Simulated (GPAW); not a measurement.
# Bilayer MgCl2: surface electronic structure, part 2 of 2

How far below the vacuum do the levels of bilayer MgCl2 lie, and where along the normal do they sit?

GPAW 26.7.0; DFT, PBEsol, PAW datasets of GPAW, plane waves, scalar-relativistic.

So far: Starting point; Relaxing the atoms.

### Step 3. Bands by layer

This is the main run. States are solved along the surface zone's path and weighed by where they lie along the normal, since photoemission sees the top layers.

run.py

```python
import json
import numpy as np
from ase import Atoms
from ase.parallel import paropen
from gpaw import GPAW, PW, FermiDirac, Mixer, MixerDif, setup_paths

setup_paths.insert(0, '.')
atoms = Atoms(['Cl', 'Mg', 'Cl', 'Cl', 'Mg', 'Cl'],
              cell=[[3.933483, 0.0, 0.0], [0.0, 3.933483, 0.0], [0.0, 0.0, 23.326278]],
              scaled_positions=[[0.0, 0.5, 0.677508], [0.5, 0.5, 0.621333], [0.5, -0.0, 0.565168], [-0.0, 0.5, 0.434832], [0.5, 0.5, 0.378667], [0.5, 0.0, 0.322492]],
              pbc=(True, True, True))
params = dict(mode=PW(420),
              xc='PBEsol',
              kpts={'size': (8, 8, 1), 'gamma': True},
              occupations=FermiDirac(0.02),
              nbands=-11,
              maxiter=200,
              txt='gs.txt',
              mixer=Mixer(0.05, 8, 80))
atoms.calc = calc = GPAW(**params)
atoms.get_potential_energy()
ef = calc.get_fermi_level()
nk, ns = len(calc.get_ibz_k_points()), calc.get_number_of_spins()
out = dict(free=atoms.get_potential_energy(force_consistent=True), ef=ef, nel=calc.get_number_of_electrons(), cell=atoms.cell[:], frac=atoms.get_scaled_positions(wrap=False),
           eig=[[calc.get_eigenvalues(k, s) for k in range(nk)] for s in range(ns)], forces=atoms.get_forces(apply_constraint=False))
out['v'] = calc.get_electrostatic_potential().mean(axis=(0, 1))
out['site_potential'] = calc.get_atomic_electrostatic_potentials()
dos = calc.dos(shift_fermi_level=False)
e = ef + np.arange(-30, 12, 0.05)
out['e'], out['dos'] = e - ef, dos.raw_dos(e, width=0.12)
kpts = [[0.5, 0.5, 0.0], [0.475, 0.475, 0.0], [0.45, 0.45, 0.0], [0.425, 0.425, 0.0], ..., [0.5, 0.464286, 0.0]]  # list cut here
bands = calc.fixed_density(kpts=kpts, symmetry='off', txt='bands.txt', convergence={'bands': -2})
out['band_e'] = [[bands.get_eigenvalues(k, s) for k in range(len(kpts))] for s in range(ns)]
bands.write('bands.gpw', mode='all')
with paropen('out.json', 'w') as f:
    json.dump(out, f, default=lambda a: a.tolist())
```

Launch:

```console
gpaw-setup -f PBEsol Cl > setup.log
gpaw-setup -f PBEsol Mg > setup.log
OMP_NUM_THREADS=1 mpirun -n 4 gpaw python run.py > run.log
```

Output:

```text
__  _  _
 | _ |_)|_||  |
 |__||  | ||/\| - 26.7.0

units:  Angstrom and eV
cores:  4
OpenMP: True

Versions:

Paths:

Git-hashes:

OMP_NUM_THREADS: 1

Environment variables:
  GPAW_CPUPY:          False
  GPAW_DEBUG:          False
  GPAW_MPI_BACKEND:    cgpaw
  GPAW_MPI_OPTIONS:    None
  GPAW_NO_C_EXTENSION: False
  GPAW_NO_GPU_MPI:     False
  GPAW_TRACE:          False
  GPAW_USE_GPUS:       False

Input parameters:
  mode=PW(ecut=420.0),
  kpts=MonkhorstPack(size=(8, 8, 1), gamma=True),
  maxiter=200,
  mixer=Pulay(name='pulay', nmaxold=8, beta=0.05, weight=80, sigma=0.015, g_ss=None),
  nbands=-11,
  occupations=Occupations(name='fermi-dirac', width=0.02, fixmagmom=False),
  xc=XC(name='PBEsol')

Diagonalizing LCAO Hamiltonian
Converting LCAO to pw mode
   .---------.
  /|         |
 * |         |
 | |         |
 | |         |
 | |         |
 | |         |
 | |         |
 | |         |
 | |         |
 |Cl         |
 | |         |
 | |   Mg    |
 | |         |
 | |         |
 | |  Cl     |
 | |         |
 |Cl         |
 | |         |
 | |   Mg    |
 | |         |
 | |         |
 | |  Cl     |
 | |         |
 | |         |
 | |         |
 | |         |
 | |         |
 | |         |
 | .---------.
 |/         /
 *---------*

Atoms  # Å, Bohr magnetons
|   | symbol |        x |        y |         z |    initial magnetic moments |
|---|--------|----------|----------|-----------|-----------------------------|
| 0 |     Cl | 0.000000 | 1.966741 | 15.803740 | ( 0.0000,  0.0000,  0.0000) |
| 1 |     Mg | 1.966741 | 1.966741 | 14.493386 | ( 0.0000,  0.0000,  0.0000) |
| 2 |     Cl | 1.966741 | 0.000000 | 13.183266 | ( 0.0000,  0.0000,  0.0000) |
| 3 |     Cl | 0.000000 | 1.966741 | 10.143012 | ( 0.0000,  0.0000,  0.0000) |
| 4 |     Mg | 1.966741 | 1.966741 |  8.832892 | ( 0.0000,  0.0000,  0.0000) |
| 5 |     Cl | 1.966741 | 0.000000 |  7.522538 | ( 0.0000,  0.0000,  0.0000) |

Unit cell  # Å
| periodic |        x |        y |         z |   lengths |    angles |
|----------|----------|----------|-----------|-----------|-----------|
|      yes | 3.933483 | 0.000000 |  0.000000 |  3.933483 | 90.000000 |
|      yes | 0.000000 | 3.933483 |  0.000000 |  3.933483 | 90.000000 |
|      yes | 0.000000 | 0.000000 | 23.326278 | 23.326278 | 90.000000 |

Number of symmetries: 8
Symmetry operations  # r_c * U_cc + t_c -> r_c
|   | kind |            matrix            |
|---|------|------------------------------|
| 0 |  E   |  1, 0, 0,  0, 1, 0,  0, 0, 1 |
| 1 |  σ   |  1, 0, 0,  0,-1, 0,  0, 0, 1 |
| 2 |  C2  |  0, 1, 0,  1, 0, 0,  0, 0,-1 |
| 3 |  S4  |  0, 1, 0, -1, 0, 0,  0, 0,-1 |
| 4 |  S4  |  0,-1, 0,  1, 0, 0,  0, 0,-1 |
| 5 |  C2  |  0,-1, 0, -1, 0, 0,  0, 0,-1 |
| 6 |  σ   | -1, 0, 0,  0, 1, 0,  0, 0, 1 |
| 7 |  C2  | -1, 0, 0,  0,-1, 0,  0, 0, 1 |

BZ-sampling:
  Number of BZ points: 64
  Number of IBZ points: 15

  Monkhorst-Pack size: [8, 8, 1]
  Monkhorst-Pack shift: [0.0625, 0.0625, 0.0]

K-points  # in reciprocal-cell coordinates
|     |                                coordinates |     weight |
|-----|--------------------------------------------|------------|
|   0 | (  0.00000000,   0.00000000,   0.00000000) | 0.01562500 |
|   1 | (  0.12500000,   0.00000000,   0.00000000) | 0.06250000 |
|   2 | (  0.12500000,   0.12500000,   0.00000000) | 0.06250000 |
|   3 | (  0.25000000,   0.00000000,   0.00000000) | 0.06250000 |
|   4 | (  0.25000000,   0.12500000,   0.00000000) | 0.12500000 |
|   5 | (  0.25000000,   0.25000000,   0.00000000) | 0.06250000 |
|   6 | (  0.37500000,   0.00000000,   0.00000000) | 0.06250000 |
|   7 | (  0.37500000,   0.12500000,   0.00000000) | 0.12500000 |
|   8 | (  0.37500000,   0.25000000,   0.00000000) | 0.12500000 |
|   9 | (  0.37500000,   0.37500000,   0.00000000) | 0.06250000 |
| ... |                                            |            |
|  14 | (  0.50000000,   0.50000000,   0.00000000) | 0.01562500 |

Plane wave coefficients: 7093
Cutoff: 420.0 eV

Spin-components: 1 (collinear spins)
Bands:           35
Projectors:      30
Spin-degeneracy: 2
Datatype:        complex128

  Storage: CPU
  Wave functions: 59_581_200 bytes (14_895_300 per core)
  Projectors: 42_558_000 bytes (10_639_500 per core)

Parallelization:
  kpt:    4
  domain: 1
  band:   1

Density:
  Valence electrons: 48.0
  Components: 1
  Grid points: [ 20  20 112]
  Charge: 0.0  # |e|

Potential:
  Grid points: [ 20  20 112]

species:
  Cl:
    name:    Chlorine
    Z:       17.0
    valence: 7
    core:    10
    charge:  0.0  # [|e|]
    compensation charges:
      type: gauss
      rc: 0.25  # [Å]
      lmax: 2
    cutoffs:
      filter: 1.40  # [Å]
      core: 1.49  # [Å]
    projectors
    | kind |    occ | energy [eV] | rcut [Å] |
    |------|--------|-------------|----------|
    |   3s |  2.000 |     -20.615 |    0.794 |
    |   3p |  5.000 |      -8.561 |    0.794 |
    |    s |        |       6.597 |    0.794 |
    |    p |        |      18.651 |    0.794 |
    |    d |        |       0.000 |    0.794 |

    Using partial waves for Cl as LCAO basis

  Mg:
    name:    Magnesium
    Z:       12.0
    valence: 10
    core:    2
    charge:  0.0  # [|e|]
    compensation charges:
      type: gauss
      rc: 0.33  # [Å]
      lmax: 2
    cutoffs:
      filter: 1.86  # [Å]
      core: 0.54  # [Å]
    projectors
    | kind |    occ | energy [eV] | rcut [Å] |
    |------|--------|-------------|----------|
    |   2s |  2.000 |     -79.588 |    1.090 |
    |   3s |  2.000 |      -4.679 |    1.090 |
    |   2p |  6.000 |     -46.550 |    1.085 |
    |   3p |  0.000 |      -1.306 |    1.085 |
    |    d |        |       0.000 |    1.037 |

    Using partial waves for Mg as LCAO basis

Reference energy: -61019.787420  # eV

eigensolver:
  PPCG
  Converge bands: occupied
  niter=2

density mixing:
  Pulay-Mixer
  Linear mixing parameters: 0.05
  Old densities: 8
  Fourier metric: weight=80, sigma=0.015

occupation numbers:
  Fermi-Dirac:
    width: 0.0200  # eV

poisson solver:
  ecut: 3360.0  # eV

xc functional:
  name: PBEsol with 2 nearest neighbor stencil

Initialization done in: 1.490 s

convergence criteria:
- Maximum [total energy] change in last 3 cyles: 0.0005 eV / valence electron
- Maximum integral of absolute [dens]ity change: 0.0001 electrons / valence electron
- Maximum integral of absolute [eigenst]ate change: 4e-08 eV^2 / valence electron
maximum number of iterations: 200

SCF iterations
|iter     |     time |      energy | eigst |  dens |
|---------|----------|-------------|-------|-------|
|iter:   1|       0s |  -22.459266 | -0.19 |       |
|iter:   2|       1s |  -22.353897 | -1.36 | -1.21 |
|iter:   3|       3s |  -21.819805 | -1.34 | -1.25 |
|iter:   4|       5s |  -21.802883 | -1.83 | -1.54 |
|iter:   5|       6s |  -21.825204c| -2.29 | -1.65 |
|iter:   6|       8s |  -21.821658c| -2.73 | -2.22 |
|iter:   7|      10s |  -21.817774c| -3.10 | -2.39 |
|iter:   8|      11s |  -21.817527c| -3.95 | -2.88 |
|iter:   9|      13s |  -21.817495c| -4.63 | -2.96 |
|iter:  10|      15s |  -21.817386c| -4.81 | -3.17 |
|iter:  11|      16s |  -21.817392c| -5.14 | -3.55 |
|iter:  12|      18s |  -21.817389c| -5.77 | -3.76 |
|iter:  13|      20s |  -21.817391c| -6.10 | -3.99 |
|iter:  14|      21s |  -21.817391c| -6.48 | -4.24c|
|iter:  15|      23s |  -21.817391c| -6.81 | -4.87c|
|iter:  16|      25s |  -21.817391c| -7.14 | -4.97c|
|iter:  17|      26s |  -21.817391c| -7.43c| -5.44c|

Converged in 17 steps
SCF loop duration: 28.081 s (1.652 s/step)
Energy contributions relative to reference atoms: (reference = -61019.787420)

Energy contributions:
  Kinetic:          18.049039
  Coulomb:         -17.860638
  Zero:             -0.095997
  External:          0.000000
  Xc:              -21.909795
  Entropy:          -0.000000
  Spinorbit:         0.000000
  ----------------------------
  Free energy:     -21.817391
  Extrapolated:    -21.817391

dipole moment: (-29.463048, -29.463048, 0.000055)  # |e|*Ang

Fermi level: -2.511
Eigenvalues  # (at kpt = [0.000, 0.000, 0.000])
| band index |      eig [eV] | occ [0-2] |
|------------|---------------|-----------|
|          0 |       -77.915 |     2.000 |
|        ... |               |           |
|         16 |        -6.042 |     2.000 |
|         17 |        -6.042 |     2.000 |
|         18 |        -5.560 |     2.000 |
|         19 |        -5.218 |     2.000 |
|         20 |        -4.855 |     2.000 |
|         21 |        -4.855 |     2.000 |
|         22 |        -4.817 |     2.000 |
|         23 |        -4.817 |     2.000 |
|         24 |         0.293 |     0.000 |
|         25 |         0.845 |     0.000 |
|         26 |         1.659 |     0.000 |
|         27 |         1.722 |     0.000 |
|         28 |         2.969 |     0.000 |
|         29 |         3.227 |     0.000 |
|         30 |         3.807 |     0.000 |
|         31 |         4.075 |     0.000 |
|        ... |               |           |
|         34 |         5.971 |     0.000 |

Gap: 5.051 eV
Transition (v -> c):
  (s=0, k=10, n=23, [0.50, 0.00, 0.00]) -> (s=0, k=0, n=24, [0.00, 0.00, 0.00])
Direct/indirect transitions are different
Direct gap: 5.111 eV
Transition at: (s=0, k=0, n=23, [0.00, 0.00, 0.00])

Forces  # eV/Ang
|        x |       y |        z |
|----------|---------|----------|
| -0.00000 | 0.00000 |  0.00252 |  # Cl   0
|  0.00000 | 0.00000 | -0.00713 |  # Mg   1
| -0.00000 | 0.00000 | -0.00506 |  # Cl   2
|  0.00000 | 0.00000 |  0.00506 |  # Cl   3
|  0.00000 | 0.00000 |  0.00713 |  # Mg   4
| -0.00000 | 0.00000 | -0.00252 |  # Cl   5

Force computation time: 0.282  # s
```

It took 4.7 min on 4 MPI ranks of Arm Neoverse V1, shared host.

Numbers from this step:

| Item | Value |
| --- | --- |
| Fermi energy | -2.511 eV |

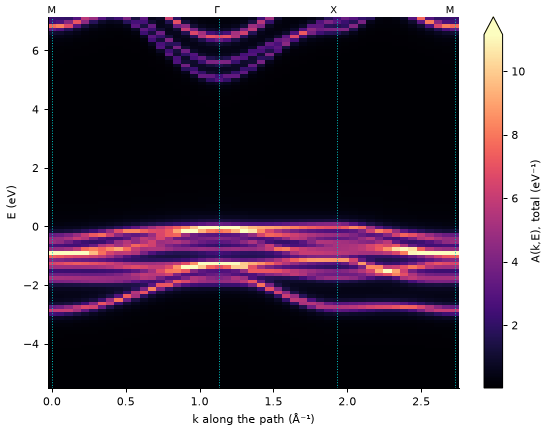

A(k,E), total over k along the path and E. Zero: valence-band maximum.

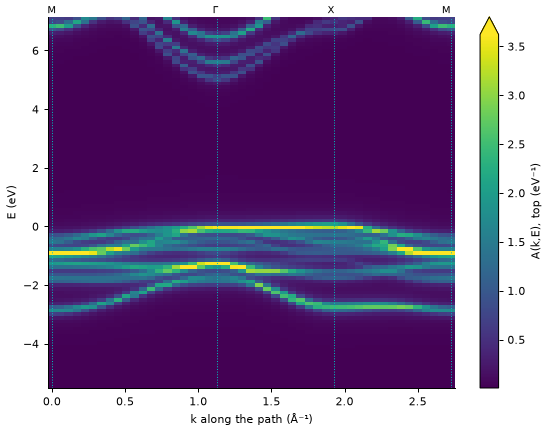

A(k,E), top over k along the path and E. Zero: valence-band maximum.

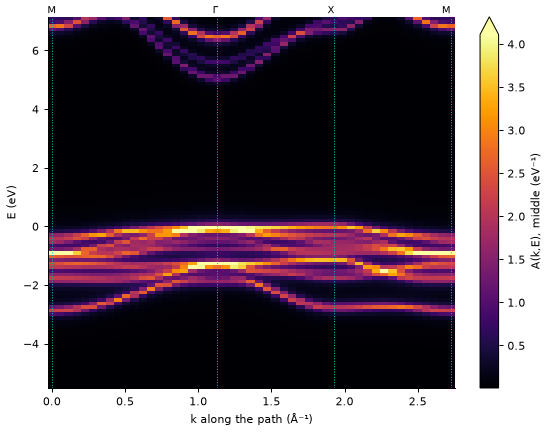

A(k,E), middle over k along the path and E. Zero: valence-band maximum.

Peaks of A(k,E) at the labelled points: for each region the eleven nearest the zero at most, each over 6 % of that point's highest, and the highest may be left out; weight and spread sum the levels within three half widths or 0.3 eV, so near peaks share levels. Peaks of the spectral function, the first 40 of 85 rows:

```csv
point,weight on,E (eV),A (1/eV),weight near the peak,rms spread of levels (eV)
M,total,-2.85,5.974,2,0.048
M,total,-1.83,5.458,2,0.067
M,total,-1.71,5.608,2,0.067
M,total,-1.33,6.342,2,0.057
M,total,-1.25,6.581,2,0.057
M,total,-0.93,14.89,4,0.027
M,total,-0.49,5.497,2,0.078
M,total,-0.35,5.242,2,0.078
M,total,6.83,8.135,2,0
M,top,-2.83,1.772,0.582,0.048
M,top,-1.83,1.536,0.538,0.067
M,top,-1.71,1.459,0.538,0.067
M,top,-1.25,1.978,0.572,0.057
M,top,-0.91,4.816,1.277,0.026
M,top,-0.49,1.588,0.529,0.077
M,top,-0.35,1.308,0.529,0.077
M,top,6.83,2.455,0.602,0
M,middle,-2.89,2.25,0.734,0.047
M,middle,-1.83,2.178,0.842,0.067
M,middle,-1.71,2.439,0.842,0.067
M,middle,-1.35,2.566,0.769,0.056
M,middle,-0.95,4.798,1.545,0.125
M,middle,-0.49,2.137,0.871,0.077
M,middle,-0.35,2.409,0.871,0.077
M,middle,6.83,2.826,0.699,0
Γ,total,-1.91,4.841,2,0.102
Γ,total,-1.71,5.172,2,0.102
Γ,total,-1.29,15.85,4,0.013
Γ,total,-0.79,4.782,1,0
Γ,total,-0.45,5.014,1,0
Γ,total,-0.07,15.34,4,0.019
Γ,total,5.05,4.091,1,0
Γ,total,5.61,4.138,1,0
Γ,total,6.45,6.952,2,0.032
Γ,top,-1.91,1.423,0.647,0.102
Γ,top,-1.71,1.773,0.647,0.102
Γ,top,-1.29,4.462,1.116,0.013
Γ,top,-0.79,1.608,0.348,0
Γ,top,-0.45,1.44,0.287,0
Γ,top,-0.07,4.125,1.076,0.019
```

The planar mean, electrostatic potential oscillates, so the rows of the table below give means over windows of 2.5 Å about each position, cut where the curve ends. Its maxima inside the range that stand out by 2 % of the span (Å: eV): 8.2: 0.957, 9.4: 0.943, 11.7: 7.77, 14.0: 0.943, 15.1: 0.957. Its minima: 7.5: -6.40, 8.9: -1.27, 10.1: -6.47, 13.2: -6.47, 14.5: -1.27, 15.8: -6.40.

From the valence-band maximum. Planar mean, electrostatic potential against z; means over each step:

```csv
z (Å),"planar mean, electrostatic potential (eV)"
0.0,8.05
2.5,8.05
5.0,8.00
7.5,0.712
10.0,0.153
12.5,2.70
15.0,-1.23
17.5,7.26
20.0,8.05
22.5,8.05
```

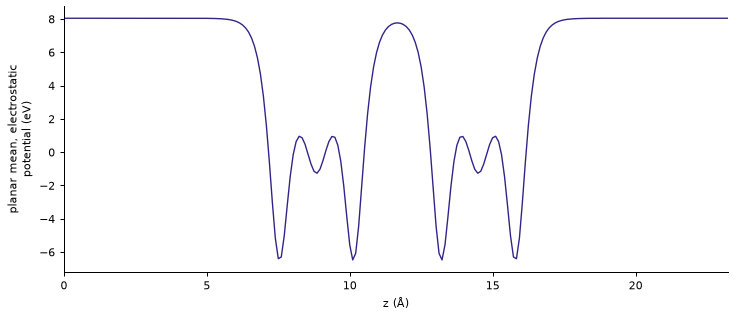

Planar mean, electrostatic potential against z.

The DOS has structure finer than the step of the table below, so its rows give means over 1 eV, whole bins alone (the curve runs from -14.2 to 7.95 eV). Peaks (eV: height): -12.7: 23.3, -2.6: 7.48, -1.4: 15.6, -0.8: 15.1, -0.1: 14.2, 7.5: 5.30.

DOS against E, zero at the valence-band maximum; means over each step:

```csv
E (eV),DOS (states/eV/cell)
-13,6.92
-12,1.08
-11,0
-10,0
-9,0
-8,0
-7,0
-6,0
-5,0
-4,0
-3,2.15
-2,5.30
-1,10.3
0,6.24
1,0
2,0
3,0
4,0
5,0.155
6,0.985
7,3.75
```

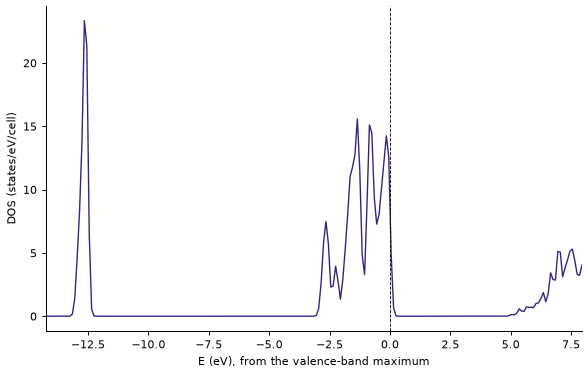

DOS against E.

Electrostatic potential energy averaged over the atom's compensation charge by atom:

```csv
atom,electrostatic potential energy averaged over the atom's compensation charge (eV)
Cl1,-192
Mg2,-58
Cl3,-192
Cl4,-192
Mg5,-58
Cl6,-192
```

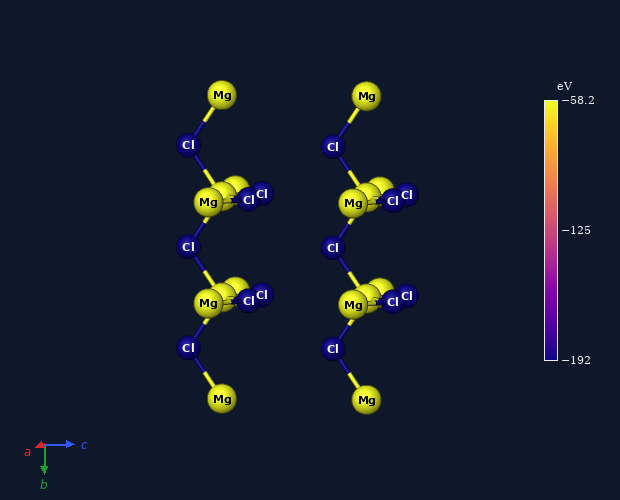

Atoms coloured by electrostatic potential energy averaged over the atom's compensation charge. 1×2×1 cells are drawn. Some periodic images of atoms are drawn too.

States with weight above 0.08 nearest the zero at M of the zone, within the window kept, -2.9 to 7.1 eV (levels that the program groups as degenerate share a row):

```csv
E (eV),"weight, total","weight, top","weight, middle"
-2.90,1.00,0.27,0.41
-2.81,1.00,0.32,0.32
-1.84,1.00,0.29,0.39
-1.71,1.00,0.25,0.46
-1.36,1.00,0.25,0.45
-1.24,1.00,0.32,0.32
-0.95,2.00,0.44,0.95
-0.90,2.00,0.83,0.28
-0.50,1.00,0.30,0.38
-0.35,1.00,0.23,0.49
```

States with weight above 0.08 nearest the zero at Γ of the zone, within the window kept, -2.9 to 7.1 eV (levels that the program groups as degenerate share a row):

```csv
E (eV),"weight, total","weight, top","weight, middle"
-1.92,1.00,0.29,0.37
-1.71,1.00,0.36,0.24
-1.31,2.00,0.42,1.04
-1.28,2.00,0.70,0.54
-0.80,1.00,0.35,0.26
-0.46,1.00,0.29,0.36
-0.10,2.00,0.58,0.76
-0.06,2.00,0.49,0.93
5.05,1.00,0.28,0.38
5.60,1.00,0.38,0.19
```

States with weight above 0.08 nearest the zero at X of the zone, within the window kept, -2.9 to 7.1 eV (levels that the program groups as degenerate share a row):

```csv
E (eV),"weight, total","weight, top","weight, middle"
-1.76,1.00,0.21,0.41
-1.56,1.00,0.30,0.28
-1.15,1.00,0.10,0.78
-1.14,1.00,0.00,0.03
-0.88,1.00,0.19,0.32
-0.72,1.00,0.17,0.35
-0.57,1.00,0.33,0.31
-0.32,1.00,0.26,0.43
0.00,1.00,0.48,0.44
0.00,1.00,0.52,0.40
```

The largest force component on a free atom is 0.007 eV/Å, so the atoms are at rest for these settings too.

### Step 4. What came out

```
ionisation potential          : 8.05 eV
electron affinity (Kohn–Sham) : 3.00 eV
```

What this shows: The valence top of bilayer MgCl2 lies 8.05 eV below the vacuum and the lowest empty level 3.00 eV. The gap on the path is indirect, from X to Γ. The structure comes from a computed Materials Project entry, not from a measurement. The in-plane lattice is the parent's, not this functional's own, and band edges are sensitive to such strain. The affinity uses the Kohn–Sham gap, which is too small, so the true affinity is lower and the true ionisation potential usually higher.

[Logs are printed without paths, hosts, clocks, repeated set-up lines and the standing remarks that a program may print on its own settings, such as how far it seeks lower states.]

[Hosts, paths, dates, database ids (printed as entryN), source tags and the programs' standing remarks are cut or masked in the printed files.]

[Maps of the electrostatic potential energy from the unnamed code leave out the sawtooth potential of an applied field or a dipole correction, so their vacuum need not be flat; work functions include it.]
